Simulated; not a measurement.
**BPH₂ (triplet): PBE, r2SCAN, PBE0, B3LYP over vertical spin and charge gaps and displaced geometries, cc-pVDZ**

How well do these functionals follow the top wave-function level for BPH₂ (triplet) over vertical spin and charge gaps and displaced geometries?

Program: an electronic-structure code, Gaussian basis. Level of theory: cc-pVDZ, all electrons in the functionals. These are calculated values, not measurements.

To be run: PBE, r2SCAN, PBE0, B3LYP, at charge 0, triplet; charge 0, singlet; charge 0, quintet; charge 1, doublet; charge 1, quartet; displaced geometry v1; displaced geometry v2.

28 further runs of the same task are left out: 3 for a known fault of the program, 13 that didn't finish, 12 set aside as unsound or not needed.

## Step 1: The geometry

The geometry is a PBE0/def2-TZVP stationary point (not a proven minimum).

4 atoms, charge 0, spin multiplicity 3.

Atoms are counted from 1 here; the program's logs count them from 0.

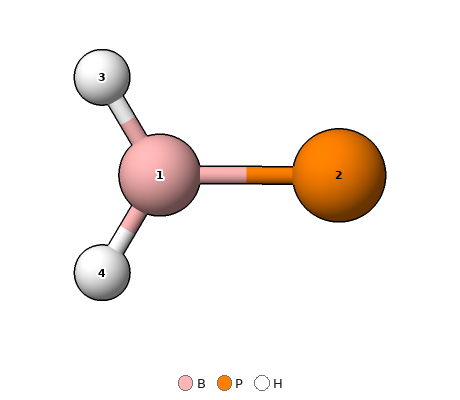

The geometry (boron pink, phosphorus orange, hydrogen white); atoms are numbered from 1 in the order of the file.

No dispersion term is added. B3LYP takes the VWN-RPA correlation.

The geometry shown and the zero of energy belong to the point charge 0, triplet. The yardstick, UCCSDT(Q), and other wave-function levels (R restricted, U unrestricted, valence and pair active spaces) come from earlier runs.

## Step 2: PBE, charge 0, triplet

Contents of in.yaml:

```yaml
crystal:
  periodic: [false, false, false]
  atoms:
    - {symbol: B, position_ang: [0.000000, 0.000000, 1.306995]}
    - {symbol: P, position_ang: [0.000000, 0.000000, -0.580784]}
    - {symbol: H, position_ang: [0.000000, 1.031797, 1.914372]}
    - {symbol: H, position_ang: [0.000000, -1.031797, 1.914372]}
basis:
  gaussian: {orbitals: cc-pVDZ}
magnetization: {spin_polarized: true, initial_magnetization: 2}
hamiltonian: {xc: {name: PBE}}
output: {orbitals: {seedname: orbitals}}
```

Run with:

```console
> dft run in.yaml --threads 1 --pin off --events-out ev --progress --plain --max-ram 2393MiB
```

The log of the run, cut to the lines that bear on the results:

```text
Functional definition: PBE
  name "PBE"
  cite "Perdew, Burke & Ernzerhof, Phys. Rev. Lett. 77, 3865 (1996) doi:10.1103/PhysRevLett.77.3865"
  parent pbe
[...]
532 factors; their error is unknown
[...]
mean field -9989.33385415 eV, -367.1012481262 hartree, gradient 3.4e-5 eV, S^2 2.004202; 0 other end points of the search recorded, 0 dependent functions left out
reference -9989.33388391 eV, -367.1012492200 hartree; 12, 10 occupied and 30, 32 virtual orbitals, 532 factors
Total energy: -9989.33388391 eV, -367.1012492200 hartree
```

Run time: 2.6 s. Hardware: 1 thread of Intel Xeon at 2.50GHz, shared host.

From the report: ⟨S²⟩ of the determinant 2.004 (pure triplet: 2.00).

## Step 3: PBE, charge 0, singlet

Changes to in.yaml since step 2:

```diff
@@ -9,3 +9,3 @@
   gaussian: {orbitals: cc-pVDZ}
-magnetization: {spin_polarized: true, initial_magnetization: 2}
+magnetization: {spin_polarized: true, initial_magnetization: 0}
 hamiltonian: {xc: {name: PBE}}
```

Same command.

The log of the run, cut to the lines that bear on the results:

```text
Functional definition: PBE
  name "PBE"
  cite "Perdew, Burke & Ernzerhof, Phys. Rev. Lett. 77, 3865 (1996) doi:10.1103/PhysRevLett.77.3865"
  parent pbe
[...]
532 factors; their error is unknown
[...]
mean field -9989.41009966 eV, -367.1040500973 hartree, gradient 4.2e-6 eV, S^2 0.584136; 8 other end points of the search recorded, 0 dependent functions left out
reference -9989.41012679 eV, -367.1040510942 hartree; 11, 11 occupied and 31, 31 virtual orbitals, 532 factors
Total energy: -9989.41012679 eV, -367.1040510942 hartree
```

It took 14 s on 1 thread of Intel Xeon at 2.50GHz, shared host.

From the report: ⟨S²⟩ of the determinant 0.584 (pure singlet: 0.00). The determinant is far from a pure spin state, so its energy mixes those of several spin states (harmless only where they are near-degenerate, as at dissociation).

From charge 0, triplet: -7.4 kJ/mol.

## Step 4: PBE, charge 0, quintet

Changes to in.yaml since step 3:

```diff
@@ -9,3 +9,3 @@
   gaussian: {orbitals: cc-pVDZ}
-magnetization: {spin_polarized: true, initial_magnetization: 0}
+magnetization: {spin_polarized: true, initial_magnetization: 4}
 hamiltonian: {xc: {name: PBE}}
```

Same command.

The log of the run, cut to the lines that bear on the results:

```text
Functional definition: PBE
  name "PBE"
  cite "Perdew, Burke & Ernzerhof, Phys. Rev. Lett. 77, 3865 (1996) doi:10.1103/PhysRevLett.77.3865"
  parent pbe
[...]
532 factors; their error is unknown
[...]
mean field -9985.38487315 eV, -366.9561257513 hartree, gradient 8.8e-5 eV, S^2 6.002829; 3 other end points of the search recorded, 0 dependent functions left out
reference -9985.38490380 eV, -366.9561268778 hartree; 13, 9 occupied and 29, 33 virtual orbitals, 532 factors
Total energy: -9985.38490380 eV, -366.9561268778 hartree
```

It took 7 s on 1 thread of Intel Xeon at 2.50GHz, shared host.

From the report: ⟨S²⟩ of the determinant 6.003 (pure quintet: 6.00).

From charge 0, triplet: +381.0 kJ/mol.

## Step 5: PBE, charge 1, doublet

Changes to in.yaml since step 4:

```diff
@@ -9,3 +9,4 @@
   gaussian: {orbitals: cc-pVDZ}
-magnetization: {spin_polarized: true, initial_magnetization: 4}
+total_charge: 1
+magnetization: {spin_polarized: true, initial_magnetization: 1}
 hamiltonian: {xc: {name: PBE}}
```

Launched as before.

The log of the run, cut to the lines that bear on the results:

```text
Functional definition: PBE
  name "PBE"
  cite "Perdew, Burke & Ernzerhof, Phys. Rev. Lett. 77, 3865 (1996) doi:10.1103/PhysRevLett.77.3865"
  parent pbe
[...]
532 factors; their error is unknown
[...]
mean field -9980.15818552 eV, -366.7640485238 hartree, gradient 3.8e-5 eV, S^2 0.756540; 1 other end points of the search recorded, 0 dependent functions left out
reference -9980.15821258 eV, -366.7640495182 hartree; 11, 10 occupied and 31, 32 virtual orbitals, 532 factors
Total energy: -9980.15821258 eV, -366.7640495182 hartree
```

Wall time 3.2 s (1 thread of Intel Xeon at 2.50GHz, shared host).

From the report: ⟨S²⟩ of the determinant 0.757 (pure doublet: 0.75).

From charge 0, triplet: +885.3 kJ/mol.

## Step 6: PBE, charge 1, quartet

Changes to in.yaml since step 5:

```diff
@@ -10,3 +10,3 @@
 total_charge: 1
-magnetization: {spin_polarized: true, initial_magnetization: 1}
+magnetization: {spin_polarized: true, initial_magnetization: 3}
 hamiltonian: {xc: {name: PBE}}
```

The command is unchanged.

The log of the run, cut to the lines that bear on the results:

```text
Functional definition: PBE
  name "PBE"
  cite "Perdew, Burke & Ernzerhof, Phys. Rev. Lett. 77, 3865 (1996) doi:10.1103/PhysRevLett.77.3865"
  parent pbe
[...]
532 factors; their error is unknown
[...]
mean field -9978.96861577 eV, -366.7203326419 hartree, gradient 5.4e-5 eV, S^2 3.750875; 3 other end points of the search recorded, 0 dependent functions left out
reference -9978.96864428 eV, -366.7203336892 hartree; 12, 9 occupied and 30, 33 virtual orbitals, 532 factors
Total energy: -9978.96864428 eV, -366.7203336892 hartree
```

Wall time 5 s (1 thread of Intel Xeon at 2.50GHz, shared host).

From the report: ⟨S²⟩ of the determinant 3.751 (pure quartet: 3.75).

From charge 0, triplet: +1000.1 kJ/mol.

## Step 7: PBE, displaced geometry v1

Contents of in.yaml:

```yaml
crystal:
  periodic: [false, false, false]
  atoms:
    - {symbol: B, position_ang: [0.000785, 0.010874, 1.316671]}
    - {symbol: P, position_ang: [-0.000048, -0.005269, -0.582261]}
    - {symbol: H, position_ang: [0.047916, 1.085838, 1.870281]}
    - {symbol: H, position_ang: [-0.054861, -1.040570, 1.900084]}
basis:
  gaussian: {orbitals: cc-pVDZ}
magnetization: {spin_polarized: true, initial_magnetization: 2}
hamiltonian: {xc: {name: PBE}}
output: {orbitals: {seedname: orbitals}}
```

Same command.

The log of the run, cut to the lines that bear on the results:

```text
Functional definition: PBE
  name "PBE"
  cite "Perdew, Burke & Ernzerhof, Phys. Rev. Lett. 77, 3865 (1996) doi:10.1103/PhysRevLett.77.3865"
  parent pbe
[...]
532 factors; their error is unknown
[...]
mean field -9989.33187449 eV, -367.1011753750 hartree, gradient 2.2e-6 eV, S^2 2.004221; 0 other end points of the search recorded, 0 dependent functions left out
reference -9989.33190434 eV, -367.1011764721 hartree; 12, 10 occupied and 30, 32 virtual orbitals, 532 factors
Total energy: -9989.33190434 eV, -367.1011764721 hartree
```

Wall time 2.8 s (1 thread of Intel Xeon at 2.50GHz, shared host).

From the report: ⟨S²⟩ of the determinant 2.004 (pure triplet: 2.00).

From charge 0, triplet: +0.2 kJ/mol.

## Step 8: PBE, displaced geometry v2

Contents of in.yaml:

```yaml
crystal:
  periodic: [false, false, false]
  atoms:
    - {symbol: B, position_ang: [0.118741, -0.003543, 1.298220]}
    - {symbol: P, position_ang: [-0.046134, 0.004831, -0.577965]}
    - {symbol: H, position_ang: [0.030487, 1.004204, 1.909011]}
    - {symbol: H, position_ang: [0.113595, -1.114659, 1.927225]}
basis:
  gaussian: {orbitals: cc-pVDZ}
magnetization: {spin_polarized: true, initial_magnetization: 2}
hamiltonian: {xc: {name: PBE}}
output: {orbitals: {seedname: orbitals}}
```

Same command.

The log of the run, cut to the lines that bear on the results:

```text
Functional definition: PBE
  name "PBE"
  cite "Perdew, Burke & Ernzerhof, Phys. Rev. Lett. 77, 3865 (1996) doi:10.1103/PhysRevLett.77.3865"
  parent pbe
[...]
532 factors; their error is unknown
[...]
mean field -9989.27588200 eV, -367.0991176891 hartree, gradient 2.8e-5 eV, S^2 2.004217; 0 other end points of the search recorded, 0 dependent functions left out
reference -9989.27591169 eV, -367.0991187801 hartree; 12, 10 occupied and 30, 32 virtual orbitals, 532 factors
Total energy: -9989.27591169 eV, -367.0991187801 hartree
```

It took 3 s on 1 thread of Intel Xeon at 2.50GHz, shared host.

From the report: ⟨S²⟩ of the determinant 2.004 (pure triplet: 2.00).

From charge 0, triplet: +5.6 kJ/mol.

## Step 9: r2SCAN, charge 0, triplet

Contents of in.yaml:

```yaml
crystal:
  periodic: [false, false, false]
  atoms:
    - {symbol: B, position_ang: [0.000000, 0.000000, 1.306995]}
    - {symbol: P, position_ang: [0.000000, 0.000000, -0.580784]}
    - {symbol: H, position_ang: [0.000000, 1.031797, 1.914372]}
    - {symbol: H, position_ang: [0.000000, -1.031797, 1.914372]}
basis:
  gaussian: {orbitals: cc-pVDZ}
magnetization: {spin_polarized: true, initial_magnetization: 2}
hamiltonian: {xc: {name: r2SCAN}}
```

Launched as before.

The log of the run, cut to the lines that bear on the results:

```text
Functional definition: r2SCAN
  name "r2SCAN"
  cite "Furness, Kaplan, Ning, Perdew & Sun, J. Phys. Chem. Lett. 11, 8208 (2020) doi:10.1021/acs.jpclett.0c02405"
  cite "Furness, Kaplan, Ning, Perdew & Sun, J. Phys. Chem. Lett. 11, 9248 (2020) doi:10.1021/acs.jpclett.0c03077"
  parent r2scan
[...]
532 factors; their error is unknown
[...]
mean field -9993.78431332 eV, -367.2647994841 hartree, gradient 2.0e-5 eV, S^2 2.008498; 0 other end points of the search recorded, 0 dependent functions left out
reference -9993.78432192 eV, -367.2647998003 hartree; 12, 10 occupied and 30, 32 virtual orbitals, 532 factors
Total energy: -9993.78432192 eV, -367.2647998003 hartree
```

Run time: 4.4 s. Hardware: 1 thread of Intel Xeon at 2.50GHz, shared host.

From the report: ⟨S²⟩ of the determinant 2.008 (pure triplet: 2.00).

## Step 10: r2SCAN, charge 0, singlet

Changes to in.yaml since step 9:

```diff
@@ -9,3 +9,4 @@
   gaussian: {orbitals: cc-pVDZ}
-magnetization: {spin_polarized: true, initial_magnetization: 2}
+magnetization: {spin_polarized: true, initial_magnetization: 0}
 hamiltonian: {xc: {name: r2SCAN}}
+output: {forces: true}
```

The command is unchanged.

The log of the run:

```text
Functional definition: r2SCAN
  name "r2SCAN"
  cite "Furness, Kaplan, Ning, Perdew & Sun, J. Phys. Chem. Lett. 11, 8208 (2020) doi:10.1021/acs.jpclett.0c02405"
  cite "Furness, Kaplan, Ning, Perdew & Sun, J. Phys. Chem. Lett. 11, 9248 (2020) doi:10.1021/acs.jpclett.0c03077"
  parent r2scan
  parameter k0 = 0.174
  parameter k1 = 0.065
  parameter a1 = 4.9479
  exchange = r2scan_x(k0 = k0, k1 = k1, a1 = a1)
  correlation = r2scan_c
532 factors; their error is unknown
mean field evaluation 1: about -9988.1074 eV, gradient 2.6e1 eV
mean field evaluation 2: about -9945.9648 eV, gradient 6.1e1 eV
mean field evaluation 4: about -9993.4546 eV, gradient 3.0e0 eV
mean field evaluation 8: about -9993.5045 eV, gradient 2.6e-2 eV
mean field evaluation 16: about -9993.7703 eV, gradient 8.1e-1 eV
mean field evaluation 32: about -9990.6782 eV, gradient 6.5e0 eV
mean field evaluation 64: about -9992.4946 eV, gradient 4.1e0 eV
mean field -9993.78624236 eV, -367.2648703750 hartree, gradient 1.2e-5 eV, S^2 0.745283; 8 other end points of the search recorded, 0 dependent functions left out
the calculation of the forces begins
reference -9993.78625071 eV, -367.2648706819 hartree; 11, 11 occupied and 31, 31 virtual orbitals, 532 factors
Total energy: -9993.78625071 eV, -367.2648706819 hartree
Atom 0 at     0.000000     0.000000     1.306995 Å, force    -0.000000     0.000000    -1.468917 eV/Å
Atom 1 at     0.000000     0.000000    -0.580784 Å, force    -0.000000     0.000000     1.204592 eV/Å
Atom 2 at     0.000000     1.031797     1.914372 Å, force    -0.000001     0.297190     0.132163 eV/Å
Atom 3 at     0.000000    -1.031797     1.914372 Å, force     0.000001    -0.297190     0.132163 eV/Å
Dipole moment:    -0.000000     0.000000     0.026600 e Å
```

Wall time 25 s (1 thread of Intel Xeon at 2.50GHz, shared host).

From the report: ⟨S²⟩ of the determinant 0.745 (pure singlet: 0.00). The determinant is far from a pure spin state, so its energy mixes those of several spin states (harmless only where they are near-degenerate, as at dissociation).

From charge 0, triplet: -0.2 kJ/mol.

## Step 11: r2SCAN, charge 0, quintet

Changes to in.yaml since step 10:

```diff
@@ -9,4 +9,3 @@
   gaussian: {orbitals: cc-pVDZ}
-magnetization: {spin_polarized: true, initial_magnetization: 0}
+magnetization: {spin_polarized: true, initial_magnetization: 4}
 hamiltonian: {xc: {name: r2SCAN}}
-output: {forces: true}
```

The command is unchanged.

The log of the run, cut to the lines that bear on the results:

```text
Functional definition: r2SCAN
  name "r2SCAN"
  cite "Furness, Kaplan, Ning, Perdew & Sun, J. Phys. Chem. Lett. 11, 8208 (2020) doi:10.1021/acs.jpclett.0c02405"
  cite "Furness, Kaplan, Ning, Perdew & Sun, J. Phys. Chem. Lett. 11, 9248 (2020) doi:10.1021/acs.jpclett.0c03077"
  parent r2scan
[...]
532 factors; their error is unknown
[...]
mean field -9989.89451642 eV, -367.1218520847 hartree, gradient 5.3e-5 eV, S^2 6.006106; 3 other end points of the search recorded, 0 dependent functions left out
reference -9989.89452524 eV, -367.1218524088 hartree; 13, 9 occupied and 29, 33 virtual orbitals, 532 factors
Total energy: -9989.89452524 eV, -367.1218524088 hartree
```

It took 12 s on 1 thread of Intel Xeon at 2.50GHz, shared host.

From the report: ⟨S²⟩ of the determinant 6.006 (pure quintet: 6.00).

From charge 0, triplet: +375.3 kJ/mol.

## Step 12: r2SCAN, charge 1, doublet

Changes to in.yaml since step 11:

```diff
@@ -9,3 +9,4 @@
   gaussian: {orbitals: cc-pVDZ}
-magnetization: {spin_polarized: true, initial_magnetization: 4}
+total_charge: 1
+magnetization: {spin_polarized: true, initial_magnetization: 1}
 hamiltonian: {xc: {name: r2SCAN}}
```

Launched as before.

The log of the run, cut to the lines that bear on the results:

```text
Functional definition: r2SCAN
  name "r2SCAN"
  cite "Furness, Kaplan, Ning, Perdew & Sun, J. Phys. Chem. Lett. 11, 8208 (2020) doi:10.1021/acs.jpclett.0c02405"
  cite "Furness, Kaplan, Ning, Perdew & Sun, J. Phys. Chem. Lett. 11, 9248 (2020) doi:10.1021/acs.jpclett.0c03077"
  parent r2scan
[...]
532 factors; their error is unknown
[...]
mean field -9984.37900437 eV, -366.9191607556 hartree, gradient 1.2e-5 eV, S^2 0.757325; 2 other end points of the search recorded, 0 dependent functions left out
reference -9984.37901322 eV, -366.9191610807 hartree; 11, 10 occupied and 31, 32 virtual orbitals, 532 factors
Total energy: -9984.37901322 eV, -366.9191610807 hartree
```

It took 8 s on 1 thread of Intel Xeon at 2.50GHz, shared host.

From the report: ⟨S²⟩ of the determinant 0.757 (pure doublet: 0.75).

From charge 0, triplet: +907.5 kJ/mol.

## Step 13: r2SCAN, charge 1, quartet

Changes to in.yaml since step 12:

```diff
@@ -10,3 +10,4 @@
 total_charge: 1
-magnetization: {spin_polarized: true, initial_magnetization: 1}
+magnetization: {spin_polarized: true, initial_magnetization: 3}
 hamiltonian: {xc: {name: r2SCAN}}
+output: {forces: true}
```

The command is unchanged.

The log of the run:

```text
Functional definition: r2SCAN
  name "r2SCAN"
  cite "Furness, Kaplan, Ning, Perdew & Sun, J. Phys. Chem. Lett. 11, 8208 (2020) doi:10.1021/acs.jpclett.0c02405"
  cite "Furness, Kaplan, Ning, Perdew & Sun, J. Phys. Chem. Lett. 11, 9248 (2020) doi:10.1021/acs.jpclett.0c03077"
  parent r2scan
  parameter k0 = 0.174
  parameter k1 = 0.065
  parameter a1 = 4.9479
  exchange = r2scan_x(k0 = k0, k1 = k1, a1 = a1)
  correlation = r2scan_c
532 factors; their error is unknown
mean field evaluation 1: about -9978.1853 eV, gradient 2.4e1 eV
mean field evaluation 2: about -9951.9793 eV, gradient 5.1e1 eV
mean field evaluation 4: about -9983.3313 eV, gradient 2.6e0 eV
mean field evaluation 8: about -9983.4042 eV, gradient 4.1e-2 eV
mean field evaluation 16: about -9983.3787 eV, gradient 2.9e-5 eV
mean field -9983.37865835 eV, -366.8823987173 hartree, gradient 2.9e-5 eV, S^2 3.751758; 0 other end points of the search recorded, 0 dependent functions left out
the calculation of the forces begins
reference -9983.37866757 eV, -366.8823990560 hartree; 12, 9 occupied and 30, 33 virtual orbitals, 532 factors
Total energy: -9983.37866757 eV, -366.8823990560 hartree
Atom 0 at     0.000000     0.000000     1.306995 Å, force     0.000000    -0.000000     2.492372 eV/Å
Atom 1 at     0.000000     0.000000    -0.580784 Å, force    -0.000000     0.000000    -1.236817 eV/Å
Atom 2 at     0.000000     1.031797     1.914372 Å, force     0.000000     0.635908    -0.627778 eV/Å
Atom 3 at     0.000000    -1.031797     1.914372 Å, force     0.000000    -0.635908    -0.627778 eV/Å
Dipole moment:    -0.000000     0.000000     0.090688 e Å
```

Wall time 5.5 s (1 thread of Intel Xeon at 2.50GHz, shared host).

From the report: ⟨S²⟩ of the determinant 3.752 (pure quartet: 3.75).

From charge 0, triplet: +1004.0 kJ/mol.

## Step 14: r2SCAN, displaced geometry v1

Contents of in.yaml:

```yaml
crystal:
  periodic: [false, false, false]
  atoms:
    - {symbol: B, position_ang: [0.000785, 0.010874, 1.316671]}
    - {symbol: P, position_ang: [-0.000048, -0.005269, -0.582261]}
    - {symbol: H, position_ang: [0.047916, 1.085838, 1.870281]}
    - {symbol: H, position_ang: [-0.054861, -1.040570, 1.900084]}
basis:
  gaussian: {orbitals: cc-pVDZ}
magnetization: {spin_polarized: true, initial_magnetization: 2}
hamiltonian: {xc: {name: r2SCAN}}
output: {forces: true}
```

Same command.

The log of the run:

```text
Functional definition: r2SCAN
  name "r2SCAN"
  cite "Furness, Kaplan, Ning, Perdew & Sun, J. Phys. Chem. Lett. 11, 8208 (2020) doi:10.1021/acs.jpclett.0c02405"
  cite "Furness, Kaplan, Ning, Perdew & Sun, J. Phys. Chem. Lett. 11, 9248 (2020) doi:10.1021/acs.jpclett.0c03077"
  parent r2scan
  parameter k0 = 0.174
  parameter k1 = 0.065
  parameter a1 = 4.9479
  exchange = r2scan_x(k0 = k0, k1 = k1, a1 = a1)
  correlation = r2scan_c
532 factors; their error is unknown
mean field evaluation 1: about -9991.3737 eV, gradient 1.7e1 eV
mean field evaluation 2: about -9988.3003 eV, gradient 2.5e1 eV
mean field evaluation 4: about -9993.7905 eV, gradient 1.0e0 eV
mean field evaluation 8: about -9993.7766 eV, gradient 1.3e-2 eV
mean field -9993.77655780 eV, -367.2645144741 hartree, gradient 1.7e-5 eV, S^2 2.008486; 0 other end points of the search recorded, 0 dependent functions left out
the calculation of the forces begins
reference -9993.77656641 eV, -367.2645147906 hartree; 12, 10 occupied and 30, 32 virtual orbitals, 532 factors
Total energy: -9993.77656641 eV, -367.2645147906 hartree
Atom 0 at     0.000785     0.010874     1.316671 Å, force    -0.016482     0.133880    -0.303496 eV/Å
Atom 1 at    -0.000048    -0.005269    -0.582261 Å, force     0.005569    -0.011051    -0.116277 eV/Å
Atom 2 at     0.047916     1.085838     1.870281 Å, force     0.001408    -0.149971     0.184954 eV/Å
Atom 3 at    -0.054861    -1.040570     1.900084 Å, force     0.009504     0.027142     0.234820 eV/Å
Dipole moment:     0.001148    -0.001000     0.085514 e Å
```

Wall time 4.5 s (1 thread of Intel Xeon at 2.50GHz, shared host).

From the report: ⟨S²⟩ of the determinant 2.008 (pure triplet: 2.00).

From charge 0, triplet: +0.7 kJ/mol.

## Step 15: r2SCAN, displaced geometry v2

Contents of in.yaml:

```yaml
crystal:
  periodic: [false, false, false]
  atoms:
    - {symbol: B, position_ang: [0.118741, -0.003543, 1.298220]}
    - {symbol: P, position_ang: [-0.046134, 0.004831, -0.577965]}
    - {symbol: H, position_ang: [0.030487, 1.004204, 1.909011]}
    - {symbol: H, position_ang: [0.113595, -1.114659, 1.927225]}
basis:
  gaussian: {orbitals: cc-pVDZ}
magnetization: {spin_polarized: true, initial_magnetization: 2}
hamiltonian: {xc: {name: r2SCAN}}
```

Launched as before.

The log of the run, cut to the lines that bear on the results:

```text
Functional definition: r2SCAN
  name "r2SCAN"
  cite "Furness, Kaplan, Ning, Perdew & Sun, J. Phys. Chem. Lett. 11, 8208 (2020) doi:10.1021/acs.jpclett.0c02405"
  cite "Furness, Kaplan, Ning, Perdew & Sun, J. Phys. Chem. Lett. 11, 9248 (2020) doi:10.1021/acs.jpclett.0c03077"
  parent r2scan
[...]
532 factors; their error is unknown
[...]
mean field -9993.71182068 eV, -367.2621354289 hartree, gradient 3.2e-5 eV, S^2 2.008567; 0 other end points of the search recorded, 0 dependent functions left out
reference -9993.71182930 eV, -367.2621357456 hartree; 12, 10 occupied and 30, 32 virtual orbitals, 532 factors
Total energy: -9993.71182930 eV, -367.2621357456 hartree
```

Wall time 6.5 s (1 thread of Intel Xeon at 2.50GHz, shared host).

From the report: ⟨S²⟩ of the determinant 2.009 (pure triplet: 2.00).

From charge 0, triplet: +7.0 kJ/mol.

(Part 1 of 3 ends here.)
